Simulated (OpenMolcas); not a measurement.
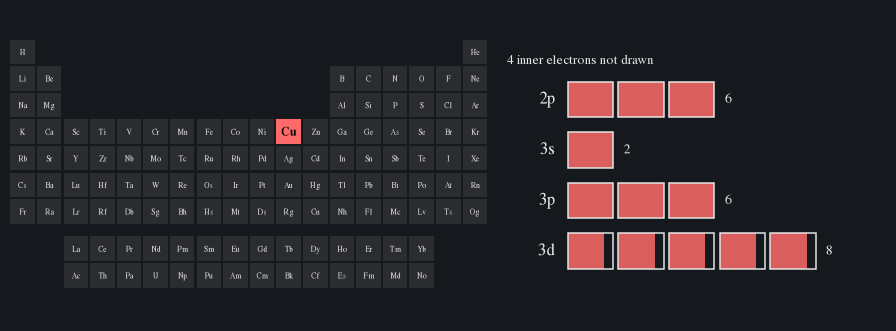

Fig. 1: Left, the place of copper in the periodic table; right, the outer shells of the leading configuration of the lowest level: a box for each of the 2l + 1 orbitals, shaded by the share of the shell that is filled, with the electron count at the right.

## Multiconfigurational calculation, with input and output: Cu³⁺

- system: Cu³⁺, among 6 point charges of −1.3 e at 2.13 Å, octahedron (Oh), whose field is part of the energies.
- method: state-averaged SS-CASPT2, IPEA shift 0.25, imaginary shift 0.1 hartree, closed shells 3s 3p correlated, active space 8 electrons in the shell 3d, basis ANO-RCC-VDZP, DKH2 scalar Hamiltonian, spin-orbit coupling by RASSI with atomic mean-field integrals (OpenMolcas)

**Input**
```
&GATEWAY
Coord
1

Cu 0.0 0.0 0.0
Basis=ANO-RCC-VDZP
Group=XYZ
NoMove
AngMom=0.0 0.0 0.0
AMFI
XField
3 Angstrom 0
2.130000 0.000000 0.000000 -1.300000
0.000000 2.130000 0.000000 -1.300000
0.000000 0.000000 2.130000 -1.300000
&SEWARD
&RASSCF
FileOrb=start.orb
Symmetry=1
Spin=3
nActEl=8 0 0
Inactive=3 6
Ras2=5 0
CIRoot=10 10 1
SDav=10
CIMx=300
Iter=120 100
PrWF=0.3
OrbListing=Nothing
MaxOrb=0
>>> COPY $Project.JobIph JOB001
&RASSCF
FileOrb=start.orb
Symmetry=1
Spin=1
nActEl=8 0 0
Inactive=3 6
Ras2=5 0
CIRoot=15 15 1
SDav=15
CIMx=300
Iter=120 100
PrWF=0.3
OrbListing=Nothing
MaxOrb=0
>>> COPY $Project.JobIph JOB002
&RASSI
NrOfJobIphs=2 10 15
1 2 3 4 5 6 7 8 9 10
1 2 3 4 5 6 7 8 9 10 11 12 13 14 15
IphNames
JOB001
JOB002
EJob
SpinOrbit
DIPRint=1.0
SOCoupling=1000.0
Subsets=2
Property=9
'ANGMOM' 1 'ANGMOM' 2 'ANGMOM' 3 'MLTPL  1' 1 'MLTPL  1' 2 'MLTPL  1' 3
'AMFI' 1 'AMFI' 2 'AMFI' 3
SOProperty=3
'ANGMOM' 1 'ANGMOM' 2 'ANGMOM' 3
>>> COPY JOB001 $Project.JobIph
&CASPT2
Multistate=10 1 2 3 4 5 6 7 8 9 10
NoMult
Frozen=2 3
IPEA=0.25
Imaginary=0.1
MaxIter=60
WThr=0.0 0.3 0.05
PrWF=0.5
NoMix
>>> COPY JOB002 $Project.JobIph
&CASPT2
Multistate=15 1 2 3 4 5 6 7 8 9 10 11 12 13 14 15
NoMult
Frozen=2 3
IPEA=0.25
Imaginary=0.1
MaxIter=60
WThr=0.0 0.3 0.05
PrWF=0.5
NoMix
```

The file start.orb holds starting orbitals from an earlier step. A driver script formed the levels outside the program, from RASSI's spin-orbit matrix and the CASPT2 energies (for multi-state variants, the effective Hamiltonian), averaged over the components of each term or state. The log and the time are those of the CASPT2 step.

Command:
```bash
OMP_NUM_THREADS=1 MOLCAS_MEM=1689 MOLCAS_PROJECT=a pymolcas a.inp > a.log  # once for each step of the input, in one work folder
```

**Log (extracts)**
```
--- CASPT2 ---
Orbital specifications:
      -----------------------

      Symmetry species                           1   2
                                                ag  au
      Frozen orbitals                            2   3
      Inactive orbitals                          1   3
      Active orbitals                            5   0
      Secondary orbitals                         7  13
      Deleted orbitals                           0   0
      Number of basis functions                 15  19
Type of calculation                        SS-CASPT2
      Fock operator                              state-specific
      IPEA shift                                 0.25
      Real shift                                 0.00
      Imaginary shift                            0.10
      The input orbitals will be transformed to quasi-canonical
Reference energy:       -1656.7328409366
      E2 (Non-variational):      -0.4150037913
      Shift correction:          -0.0000763212
      E2 (Variational):          -0.4150801125
      Total energy:           -1657.1479210491
      Residual norm:              0.0000000230
      Reference weight:           0.95068
      Contributions to the CASPT2 correlation energy
      Active & Virtual Only:         -0.2009167920
      One Inactive Excited:          -0.1650450530
      Two Inactive Excited:          -0.0490419463
Reference energy:       -1656.7266135622
      E2 (Non-variational):      -0.4143172437
      Shift correction:          -0.0000760592
      E2 (Variational):          -0.4143933029
      Total energy:           -1657.1410068651
      Residual norm:              0.0000000463
      Reference weight:           0.95079
      Contributions to the CASPT2 correlation energy
      Active & Virtual Only:         -0.2003716032
      One Inactive Excited:          -0.1648995844
      Two Inactive Excited:          -0.0490460561
::    CASPT2 Root  1     Total energy:  -1657.14792105
::    CASPT2 Root  2     Total energy:  -1657.14100687
::    CASPT2 Root  3     Total energy:  -1657.14320061
::    CASPT2 Root  4     Total energy:  -1657.14301818
::    CASPT2 Root  5     Total energy:  -1657.13543941
::    CASPT2 Root  6     Total energy:  -1657.13530554
::    CASPT2 Root  7     Total energy:  -1657.13579015
::    CASPT2 Root  8     Total energy:  -1657.05379795
::    CASPT2 Root  9     Total energy:  -1657.05379441
::    CASPT2 Root 10     Total energy:  -1657.05358566
--- CASPT2 ---
Orbital specifications:
      -----------------------

      Symmetry species                           1   2
                                                ag  au
      Frozen orbitals                            2   3
      Inactive orbitals                          1   3
      Active orbitals                            5   0
      Secondary orbitals                         7  13
      Deleted orbitals                           0   0
      Number of basis functions                 15  19
Type of calculation                        SS-CASPT2
      Fock operator                              state-specific
      IPEA shift                                 0.25
      Real shift                                 0.00
      Imaginary shift                            0.10
      The input orbitals will be transformed to quasi-canonical
Reference energy:       -1656.6450220750
      E2 (Non-variational):      -0.4316672769
      Shift correction:          -0.0000826363
      E2 (Variational):          -0.4317499132
      Total energy:           -1657.0767719882
      Residual norm:              0.0000000302
      Reference weight:           0.94763
      Contributions to the CASPT2 correlation energy
      Active & Virtual Only:         -0.2072451834
      One Inactive Excited:          -0.1672700712
      Two Inactive Excited:          -0.0571520223
Reference energy:       -1656.6450220750
      E2 (Non-variational):      -0.4316198008
      Shift correction:          -0.0000825914
      E2 (Variational):          -0.4317023922
      Total energy:           -1657.0767244672
      Residual norm:              0.0000000286
      Reference weight:           0.94765
      Contributions to the CASPT2 correlation energy
      Active & Virtual Only:         -0.2072053762
      One Inactive Excited:          -0.1672623160
      Two Inactive Excited:          -0.0571521086
::    CASPT2 Root  1     Total energy:  -1657.07677199
::    CASPT2 Root  2     Total energy:  -1657.07672447
::    CASPT2 Root  3     Total energy:  -1657.07282070
::    CASPT2 Root  4     Total energy:  -1657.07281214
::    CASPT2 Root  5     Total energy:  -1657.07291153
::    CASPT2 Root  6     Total energy:  -1657.02539167
::    CASPT2 Root  7     Total energy:  -1657.01969427
::    CASPT2 Root  8     Total energy:  -1657.01968202
::    CASPT2 Root  9     Total energy:  -1657.01966778
::    CASPT2 Root 10     Total energy:  -1657.02140247
::    CASPT2 Root 11     Total energy:  -1657.02139010
::    CASPT2 Root 12     Total energy:  -1657.01942418
::    CASPT2 Root 13     Total energy:  -1657.01950482
::    CASPT2 Root 14     Total energy:  -1657.01927122
::    CASPT2 Root 15     Total energy:  -1656.86511779
```

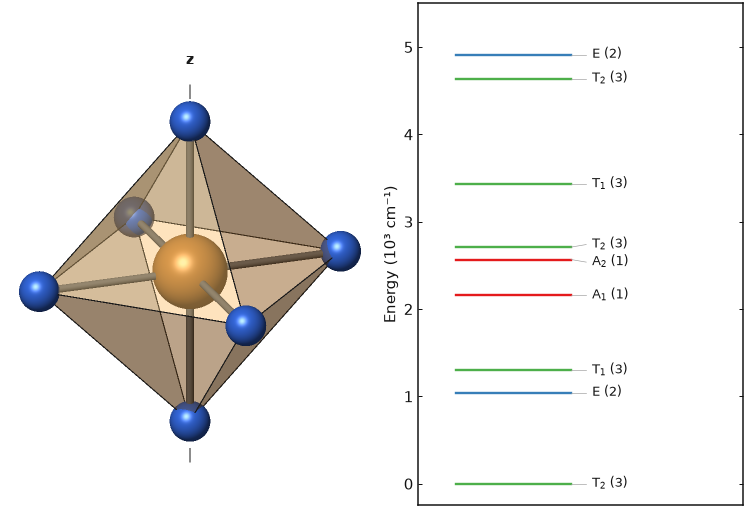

Fig. 2: Cu³⁺ (3d⁸) among 6 point charges of −1.3 e at 2.13 Å, arranged as: octahedron (Oh), with its levels. Labels give the representation in O, Td, D4 or D3 as the site allows (double group for half-integer spin) where it could be assigned and, in brackets, the degeneracy; spin-free states, where drawn, share the zero of the spin-orbit levels. The ground level is T₂, 3-fold degenerate, 100 % from states of spin multiplicity 3. The next level lies at 1,040 cm⁻¹ (E).

**Results in brief**

- outcome: converged; degenerate states are split by up to 481 cm⁻¹
- energy of the lowest spin-free term: −1657.14792 hartree
- energy of the lowest spin-orbit level: −1657.15196 hartree
- CASPT2 correlation energy: −0.4151 hartree
- largest spread among components of a term: 481.5 cm⁻¹
- lowest reference weight: 0.943
- hardware: 1 thread of Arm Neoverse V1, 24 GiB of memory available, shared host
- wall time: 1.9 s

**Remarks**

The components of ³T2, which symmetry makes degenerate, are split by 481 cm⁻¹ in CASPT2, and those of 2 more by over 50 cm⁻¹. This is an artefact; the levels of such states rest on averages and are uncertain by about as much. Limits: point charges lack covalency, field too small at true ligand charges.
